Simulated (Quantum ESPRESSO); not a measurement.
## Zr: workfunction calculation (part 1 of 2)

The run: workfunction calculation of Zr (slab, 5 atoms in the cell). Method and program: Kohn-Sham DFT of a periodic cell, PBE, PseudoDojo 0.4.1 SR PBE standard, no spin polarisation (Quantum ESPRESSO 7.5).

The structure derives from an entry of the Crystallography Open Database.

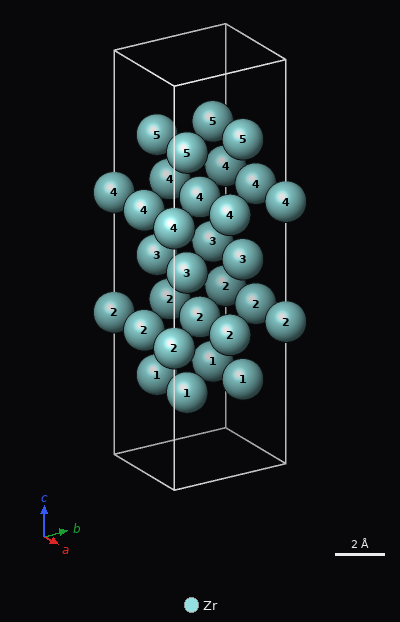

Figure 1. The structure as given in the input (spheres-only view of the 2 × 2 repeat of the cell, with the vacuum cut short, seen slightly off an axis; atoms are numbered from 1 in the order of the input). An atom can appear more than once, as a periodic image.

Results in brief

```json
{"quantity": "outcome", "value": "converged"}
{"quantity": "electrons treated", "value": "60"}
{"quantity": "free energy", "value": "−6882.7668 eV"}
{"quantity": "work function, top face", "value": "4.06 eV"}
{"quantity": "work function, bottom face", "value": "4.06 eV"}
{"quantity": "Fermi energy", "value": "5.004 eV"}
{"quantity": "gap on the k-point mesh", "value": "none (metallic)"}
{"quantity": "work function (upper face)", "value": "4.06 eV"}
{"quantity": "largest force (length of the vector)", "value": "0.588 eV/Å"}
{"quantity": "hardware", "value": "2 threads of Arm Neoverse V2, 24 GiB of memory available, shared host"}
{"quantity": "wall time", "value": "3 min (CPU time 5.8 min)"}
{"quantity": "peak memory", "value": "0.4 GiB"}
```

Notes

The settings depart from the standard set-up of this series, which can bear on the numbers. Notes on the run: negative rho.

Input file
```
&CONTROL
  calculation = 'scf'
  prefix = 'pwscf'
  outdir = './tmp'
  pseudo_dir = './pseudo'
  tprnfor = .true.
  disk_io = 'low'
/
&SYSTEM
  ibrav = 0
  celldm(1) = 8
  nat = 5
  ntyp = 1
  ecutwfc = 40
  nbnd = 40
  occupations = 'smearing'
  smearing = 'fd'
  degauss = 0.00367493
/
&ELECTRONS
  conv_thr = 5d-09
  electron_maxstep = 150
  mixing_beta = 0.3
  mixing_mode = 'local-TF'
/
ATOMIC_SPECIES
Zr    91.2240 Zr.upf
CELL_PARAMETERS alat
  0.7405392506298   0.0000000000000   0.0000000000000
 -0.2468464168766   0.6981871011402  -0.0000000000000
  0.0000000000000   0.0000000000000   5.9618275484013
ATOMIC_POSITIONS crystal
Zr     0.5000000000    0.5000000000    0.2971602629
Zr     0.0000000000    0.0000000000    0.3985801315
Zr     0.5000000000    0.5000000000    0.5000000000
Zr     0.0000000000    0.0000000000    0.6014198685
Zr     0.5000000000    0.5000000000    0.7028397371
K_POINTS automatic
9 9 1 0 0 0
```

File pp_density.in
```
&INPUTPP
  prefix = 'pwscf'
  outdir = './tmp'
  filplot = 'density.dat'
  plot_num = 0
/
&PLOT
  nfile = 1
  filepp(1) = 'density.dat'
  iflag = 3
  output_format = 6
  fileout = 'density.cube'
/
```

File pp_potential.in
```
&INPUTPP
  prefix = 'pwscf'
  outdir = './tmp'
  filplot = 'potential.dat'
  plot_num = 11
/
&PLOT
  nfile = 1
  filepp(1) = 'potential.dat'
  iflag = 3
  output_format = 6
  fileout = 'potential.cube'
/
```

File pp_elf.in
```
&INPUTPP
  prefix = 'pwscf'
  outdir = './tmp'
  filplot = 'elf.dat'
  plot_num = 8
/
&PLOT
  nfile = 1
  filepp(1) = 'elf.dat'
  iflag = 3
  output_format = 6
  fileout = 'elf.cube'
/
```

Command:
```bash
OMP_NUM_THREADS=1 mpirun -n 2 pw.x -nk 2 -in pw.in > pw.out
OMP_NUM_THREADS=1 mpirun -n 1 pp.x -in pp_density.in > pp_density.out
OMP_NUM_THREADS=1 mpirun -n 1 pp.x -in pp_potential.in > pp_potential.out
OMP_NUM_THREADS=1 mpirun -n 1 pp.x -in pp_elf.in > pp_elf.out
```

The program's output
```
This program is part of the open-source Quantum ESPRESSO suite
     for quantum simulation of materials; please cite
         "P. Giannozzi et al., J. Phys.:Condens. Matter 21 395502 (2009);
         "P. Giannozzi et al., J. Phys.:Condens. Matter 29 465901 (2017);
         "P. Giannozzi et al., J. Chem. Phys. 152 154105 (2020);
          URL
     in publications or presentations arising from this work. More details at

     Message from routine setup:
     using ibrav=0 with symmetry is DISCOURAGED, use correct ibrav instead

     K-points division:     npool     =       2
     Subspace diagonalization in iterative solution of the eigenvalue problem:
     a serial algorithm will be used

     G-vector sticks info
     --------------------
     sticks:   dense  smooth     PW     G-vecs:    dense   smooth      PW
     Sum         415     415    129                53803    53803    9697

     Using Slab Decomposition

     bravais-lattice index     =            0
     lattice parameter (alat)  =       8.0000  a.u.
     unit-cell volume          =    1578.2263 (a.u.)^3
     number of atoms/cell      =            5
     number of atomic types    =            1
     number of electrons       =        60.00
     number of Kohn-Sham states=           40
     kinetic-energy cutoff     =      40.0000  Ry
     charge density cutoff     =     160.0000  Ry
     scf convergence threshold =      5.0E-09
     mixing beta               =       0.3000
     number of iterations used =            8  local-TF  mixing
     Exchange-correlation= PBE
                           (   1   4   3   4   0   0   0)

     celldm(1)=   8.000000  celldm(2)=   0.000000  celldm(3)=   0.000000
     celldm(4)=   0.000000  celldm(5)=   0.000000  celldm(6)=   0.000000

     crystal axes: (cart. coord. in units of alat)
               a(1) = (   0.740539   0.000000   0.000000 )
               a(2) = (  -0.246846   0.698187  -0.000000 )
               a(3) = (   0.000000   0.000000   5.961828 )

     reciprocal axes: (cart. coord. in units 2 pi/alat)
               b(1) = (  1.350367  0.477427 -0.000000 )
               b(2) = (  0.000000  1.432281  0.000000 )
               b(3) = ( -0.000000  0.000000  0.167734 )

     PseudoPot. # 1 for Zr read from file:
     Zr.upf
     Pseudo is Norm-conserving + core correction, Zval = 12.0
     Generated using ONCVPSP code by D. R. Hamann
     Using radial grid of 1622 points,  6 beta functions with:
                l(1) =   0
                l(2) =   0
                l(3) =   1
                l(4) =   1
                l(5) =   2
                l(6) =   2

     atomic species   valence    mass     pseudopotential
     Zr               12.00    91.22400     Zr( 1.00)

      4 Sym. Ops., with inversion, found

   Cartesian axes

     site n.     atom                  positions (alat units)
         1        Zr     tau(   1) = (   0.2468464   0.3490936   1.7716182  )
         2        Zr     tau(   2) = (   0.0000000   0.0000000   2.3762660  )
         3        Zr     tau(   3) = (   0.2468464   0.3490936   2.9809138  )
         4        Zr     tau(   4) = (   0.0000000   0.0000000   3.5855615  )
         5        Zr     tau(   5) = (   0.2468464   0.3490936   4.1902093  )

     number of k points=    41  Fermi-Dirac smearing, width (Ry)=  0.0037
                       cart. coord. in units 2pi/alat
        k(    1) = (   0.0000000   0.0000000   0.0000000), wk =   0.0246914
        k(    2) = (   0.0000000   0.1591423   0.0000000), wk =   0.0493827
        k(    3) = (   0.0000000   0.3182846   0.0000000), wk =   0.0493827
        k(    4) = (   0.0000000   0.4774269   0.0000000), wk =   0.0493827
        k(    5) = (   0.0000000   0.6365693   0.0000000), wk =   0.0493827
        k(    6) = (   0.1500408   0.0530474   0.0000000), wk =   0.0493827
        k(    7) = (   0.1500408   0.2121898   0.0000000), wk =   0.0493827
        k(    8) = (   0.1500408   0.3713321   0.0000000), wk =   0.0493827
        k(    9) = (   0.1500408   0.5304744   0.0000000), wk =   0.0493827
        k(   10) = (   0.1500408   0.6896167   0.0000000), wk =   0.0493827
        k(   11) = (   0.1500408  -0.5835218   0.0000000), wk =   0.0493827
        k(   12) = (   0.1500408  -0.4243795   0.0000000), wk =   0.0493827
        k(   13) = (   0.1500408  -0.2652372   0.0000000), wk =   0.0493827
        k(   14) = (   0.1500408  -0.1060949   0.0000000), wk =   0.0493827
        k(   15) = (   0.3000816   0.1060949   0.0000000), wk =   0.0493827
        k(   16) = (   0.3000816   0.2652372   0.0000000), wk =   0.0493827
        k(   17) = (   0.3000816   0.4243795   0.0000000), wk =   0.0493827
        k(   18) = (   0.3000816   0.5835218   0.0000000), wk =   0.0493827
        k(   19) = (   0.3000816   0.7426641   0.0000000), wk =   0.0493827
        k(   20) = (   0.3000816  -0.5304744   0.0000000), wk =   0.0493827
        k(   21) = (   0.3000816  -0.3713321   0.0000000), wk =   0.0493827
        k(   22) = (   0.3000816  -0.2121898   0.0000000), wk =   0.0493827
        k(   23) = (   0.3000816  -0.0530474   0.0000000), wk =   0.0493827
        k(   24) = (   0.4501224   0.1591423   0.0000000), wk =   0.0493827
        k(   25) = (   0.4501224   0.3182846   0.0000000), wk =   0.0493827
        k(   26) = (   0.4501224   0.4774269   0.0000000), wk =   0.0493827
        k(   27) = (   0.4501224   0.6365693   0.0000000), wk =   0.0493827
        k(   28) = (   0.4501224   0.7957116   0.0000000), wk =   0.0493827
        k(   29) = (   0.4501224  -0.4774269   0.0000000), wk =   0.0493827
        k(   30) = (   0.4501224  -0.3182846   0.0000000), wk =   0.0493827
        k(   31) = (   0.4501224  -0.1591423   0.0000000), wk =   0.0493827
        k(   32) = (   0.4501224  -0.0000000   0.0000000), wk =   0.0493827
        k(   33) = (   0.6001633   0.2121898   0.0000000), wk =   0.0493827
        k(   34) = (   0.6001633   0.3713321   0.0000000), wk =   0.0493827
        k(   35) = (   0.6001633   0.5304744   0.0000000), wk =   0.0493827
        k(   36) = (   0.6001633   0.6896167   0.0000000), wk =   0.0493827
        k(   37) = (   0.6001633   0.8487590   0.0000000), wk =   0.0493827
        k(   38) = (   0.6001633  -0.4243795   0.0000000), wk =   0.0493827
        k(   39) = (   0.6001633  -0.2652372   0.0000000), wk =   0.0493827
        k(   40) = (   0.6001633  -0.1060949   0.0000000), wk =   0.0493827
        k(   41) = (   0.6001633   0.0530474   0.0000000), wk =   0.0493827

     Dense  grid:    53803 G-vectors     FFT dimensions: (  24,  24, 200)

     Initial potential from superposition of free atoms

     starting charge      59.9882, renormalised to      60.0000

     negative rho (up, down):  1.695E-05 0.000E+00
     Starting wfcs are   50 randomized atomic wfcs

     Self-consistent Calculation

     iteration #  1     ecut=    40.00 Ry     beta= 0.30
     Davidson diagonalization with overlap
     ethr =  1.00E-02,  avg # of iterations =  2.8

     total energy              =    -505.95332270 Ry
     estimated scf accuracy    <       6.04430264 Ry

     iteration #  2     ecut=    40.00 Ry     beta= 0.30
     Davidson diagonalization with overlap
     ethr =  1.00E-02,  avg # of iterations =  1.0

     total energy              =    -505.85883586 Ry
     estimated scf accuracy    <       2.15857434 Ry

     iteration #  3     ecut=    40.00 Ry     beta= 0.30
     Davidson diagonalization with overlap
     ethr =  3.60E-03,  avg # of iterations =  1.1

     total energy              =    -505.87078552 Ry
     estimated scf accuracy    <       0.27728983 Ry

     iteration #  4     ecut=    40.00 Ry     beta= 0.30
     Davidson diagonalization with overlap
     ethr =  4.62E-04,  avg # of iterations =  2.3

     total energy              =    -505.89749403 Ry
     estimated scf accuracy    <       1.39779549 Ry

     iteration #  5     ecut=    40.00 Ry     beta= 0.30
     Davidson diagonalization with overlap
     ethr =  4.62E-04,  avg # of iterations =  1.0

     total energy              =    -505.86555321 Ry
     estimated scf accuracy    <       1.01108757 Ry

     iteration #  6     ecut=    40.00 Ry     beta= 0.30
     Davidson diagonalization with overlap
     ethr =  4.62E-04,  avg # of iterations =  1.3

     total energy              =    -505.87125731 Ry
     estimated scf accuracy    <       0.04569462 Ry

     iteration #  7     ecut=    40.00 Ry     beta= 0.30
     Davidson diagonalization with overlap
     c_bands:  1 eigenvalues not converged
     ethr =  7.62E-05,  avg # of iterations =  8.8

     total energy              =    -505.86331217 Ry
     estimated scf accuracy    <       0.21405311 Ry

     iteration #  8     ecut=    40.00 Ry     beta= 0.30
     Davidson diagonalization with overlap
     ethr =  7.62E-05,  avg # of iterations =  2.5

     total energy              =    -505.90699799 Ry
     estimated scf accuracy    <       0.81174599 Ry

     iteration #  9     ecut=    40.00 Ry     beta= 0.30
     Davidson diagonalization with overlap
     ethr =  7.62E-05,  avg # of iterations =  1.0

     total energy              =    -505.89839206 Ry
     estimated scf accuracy    <       1.08115415 Ry

     iteration # 10     ecut=    40.00 Ry     beta= 0.30
     Davidson diagonalization with overlap
     ethr =  7.62E-05,  avg # of iterations =  1.0

     total energy              =    -505.86815345 Ry
     estimated scf accuracy    <       0.82407703 Ry

     iteration # 11     ecut=    40.00 Ry     beta= 0.30
     Davidson diagonalization with overlap
     ethr =  7.62E-05,  avg # of iterations =  1.9

     negative rho (up, down):  6.428E-03 0.000E+00

     total energy              =    -505.87160459 Ry
     estimated scf accuracy    <       0.11270911 Ry

     iteration # 12     ecut=    40.00 Ry     beta= 0.30
     Davidson diagonalization with overlap
     ethr =  7.62E-05,  avg # of iterations =  1.3

     negative rho (up, down):  1.606E-03 0.000E+00

     total energy              =    -505.87359398 Ry
     estimated scf accuracy    <       0.00230769 Ry

     iteration # 13     ecut=    40.00 Ry     beta= 0.30
     Davidson diagonalization with overlap
     c_bands:  1 eigenvalues not converged
     c_bands:  1 eigenvalues not converged
     ethr =  3.85E-06,  avg # of iterations = 10.0

     negative rho (up, down):  4.639E-04 0.000E+00

     total energy              =    -505.87379326 Ry
     estimated scf accuracy    <       0.00182571 Ry

     iteration # 14     ecut=    40.00 Ry     beta= 0.30
     Davidson diagonalization with overlap
     ethr =  3.04E-06,  avg # of iterations =  1.6

     negative rho (up, down):  9.401E-04 0.000E+00

     total energy              =    -505.87399977 Ry
     estimated scf accuracy    <       0.00135589 Ry

     iteration # 15     ecut=    40.00 Ry     beta= 0.30
     Davidson diagonalization with overlap
     ethr =  2.26E-06,  avg # of iterations =  1.1

     negative rho (up, down):  1.797E-04 0.000E+00

     total energy              =    -505.87399607 Ry
     estimated scf accuracy    <       0.00043848 Ry

     iteration # 16     ecut=    40.00 Ry     beta= 0.30
     Davidson diagonalization with overlap
     ethr =  7.31E-07,  avg # of iterations =  1.7

     total energy              =    -505.87402192 Ry
     estimated scf accuracy    <       0.00004054 Ry

     iteration # 17     ecut=    40.00 Ry     beta= 0.30
     Davidson diagonalization with overlap
     ethr =  6.76E-08,  avg # of iterations =  3.4

     total energy              =    -505.87402697 Ry
     estimated scf accuracy    <       0.00000671 Ry

     iteration # 18     ecut=    40.00 Ry     beta= 0.30
     Davidson diagonalization with overlap
     c_bands:  1 eigenvalues not converged
     ethr =  1.12E-08,  avg # of iterations =  5.1

     negative rho (up, down):  1.264E-07 0.000E+00

     total energy              =    -505.87402581 Ry
     estimated scf accuracy    <       0.00001509 Ry

     iteration # 19     ecut=    40.00 Ry     beta= 0.30
     Davidson diagonalization with overlap
     ethr =  1.12E-08,  avg # of iterations =  1.8

     total energy              =    -505.87402661 Ry
     estimated scf accuracy    <       0.00000117 Ry

     iteration # 20     ecut=    40.00 Ry     beta= 0.30
     Davidson diagonalization with overlap
     ethr =  1.95E-09,  avg # of iterations =  2.6

     total energy              =    -505.87402672 Ry
     estimated scf accuracy    <          5.1E-09 Ry

     iteration # 21     ecut=    40.00 Ry     beta= 0.30
     Davidson diagonalization with overlap
     ethr =  8.53E-12,  avg # of iterations =  6.4

     total energy              =    -505.87402676 Ry
     estimated scf accuracy    <          5.9E-09 Ry

     iteration # 22     ecut=    40.00 Ry     beta= 0.30
     Davidson diagonalization with overlap
     ethr =  8.53E-12,  avg # of iterations =  1.1

     End of self-consistent calculation

          k = 0.0000 0.0000 0.0000 (  6643 PWs)   bands (ev):

   -43.8619 -43.8606 -43.5048 -43.4470 -43.4034 -22.0571 -22.0205 -21.7294
   -21.5505 -21.5496 -21.3940 -21.3939 -21.3916 -21.2656 -21.1502 -21.1370
   -21.0646 -21.0433 -21.0410 -21.0331  -0.0527   0.5811   1.3660   2.0353
     2.2936   4.4588   4.6558   5.0003   5.0182   5.0489   5.5210   5.7113
     5.7477   5.9673   6.0584   6.2640   6.3520   6.9906   7.9545   7.9677

          k = 0.0000 0.1591 0.0000 (  6672 PWs)   bands (ev):

   -43.8538 -43.8532 -43.4930 -43.4410 -43.4002 -22.0364 -22.0091 -21.7371
   -21.6104 -21.5876 -21.4316 -21.4304 -21.4144 -21.2816 -21.2192 -21.1228
   -21.1168 -21.0785 -21.0747 -21.0527   0.2454   0.8640   1.6432   2.3243
     2.5863   4.4956   4.6740   4.9497   5.0120   5.0492   5.4331   5.4879
     5.6013   5.8408   5.8765   6.1856   6.3975   7.1604   7.7992   7.8140

          k = 0.0000 0.3183 0.0000 (  6705 PWs)   bands (ev):

   -43.8331 -43.8329 -43.4648 -43.4212 -43.3901 -21.9857 -21.9807 -21.8133
   -21.7879 -21.6851 -21.5297 -21.4750 -21.4642 -21.3782 -21.3554 -21.2444
   -21.1648 -21.1247 -21.0784 -21.0603   1.0364   1.5700   2.2696   2.9474
     3.2809   4.4450   4.5553   4.8936   4.9018   4.9370   5.1305   5.1729
     5.2005   5.4418   5.4481   6.7027   6.7032   7.6915   7.8572   7.9350

          k = 0.0000 0.4774 0.0000 (  6716 PWs)   bands (ev):

   -43.8088 -43.8087 -43.4276 -43.3983 -43.3814 -22.0132 -22.0094 -21.9476
   -21.9465 -21.7341 -21.7100 -21.5748 -21.4943 -21.4816 -21.4266 -21.2873
   -21.2322 -21.1287 -21.0732 -21.0684   2.0071   2.2468   2.6427   3.1245
     3.5802   4.4798   4.5276   4.6527   4.6564   4.7996   5.0259   5.0944
     5.3152   5.3444   5.4809   7.3816   7.3868   7.8888   8.1216   8.3308

          k = 0.0000 0.6366 0.0000 (  6743 PWs)   bands (ev):

   -43.7937 -43.7936 -43.3983 -43.3844 -43.3812 -22.1439 -22.1392 -21.9906
   -21.9625 -21.8475 -21.7385 -21.6575 -21.5183 -21.5022 -21.3891 -21.3104
   -21.3040 -21.1196 -21.0766 -21.0718   2.4679   2.4889   2.8384   3.0035
     3.3617   4.3706   4.4360   4.4388   4.4957   4.5061   5.1266   5.3616
     5.7329   6.0437   6.3535   7.8202   7.9075   8.1147   8.1804   8.4138

          k = 0.1500 0.0530 0.0000 (  6672 PWs)   bands (ev):

   -43.8538 -43.8532 -43.4930 -43.4410 -43.4002 -22.0364 -22.0091 -21.7371
   -21.6104 -21.5876 -21.4316 -21.4304 -21.4144 -21.2816 -21.2192 -21.1228
   -21.1168 -21.0785 -21.0747 -21.0527   0.2454   0.8640   1.6432   2.3243
     2.5863   4.4956   4.6740   4.9497   5.0120   5.0492   5.4331   5.4879
     5.6013   5.8408   5.8765   6.1856   6.3975   7.1604   7.7994   7.8140

          k = 0.1500 0.2122 0.0000 (  6695 PWs)   bands (ev):

   -43.8437 -43.8430 -43.4764 -43.4319 -43.3989 -22.0000 -21.9911 -21.7681
   -21.6882 -21.6182 -21.4838 -21.4827 -21.4677 -21.2888 -21.2747 -21.1430
   -21.1388 -21.1319 -21.1122 -21.1118   0.7136   1.3029   2.0830   2.8103
     3.0805   4.3259   4.4832   4.7312   4.7881   4.8942   5.1039   5.2676
     5.3988   5.5643   5.7974   6.1785   6.6713   7.5308   7.6447   7.9275

          k = 0.1500 0.3713 0.0000 (  6724 PWs)   bands (ev):

   -43.8229 -43.8223 -43.4456 -43.4120 -43.3903 -21.9631 -21.9553 -21.8501
   -21.8329 -21.6810 -21.5931 -21.5504 -21.5385 -21.4013 -21.3565 -21.2477
   -21.2273 -21.2019 -21.1276 -21.1225   1.5907   2.0653   2.7360   3.4281
     3.7499   4.3917   4.4951   4.6205   4.6475   4.7790   4.9528   4.9984
     5.0853   5.3827   5.5792   6.7421   6.7832   7.2131   7.5550   8.1953

          k = 0.1500 0.5305 0.0000 (  6741 PWs)   bands (ev):

   -43.8002 -43.7998 -43.4088 -43.3904 -43.3834 -22.0253 -22.0194 -21.9494
   -21.9355 -21.7422 -21.7032 -21.5887 -21.5723 -21.5681 -21.3971 -21.3168
   -21.3023 -21.2001 -21.1265 -21.1265   2.4723   2.6077   2.9418   3.3647
     3.7301   4.3706   4.3736   4.6134   4.7016   4.9565   5.2008   5.2308
     5.3699   5.5294   5.5697   6.8630   7.1167   7.7926   8.0196   8.2420

          k = 0.1500 0.6896 0.0000 (  6774 PWs)   bands (ev):
```
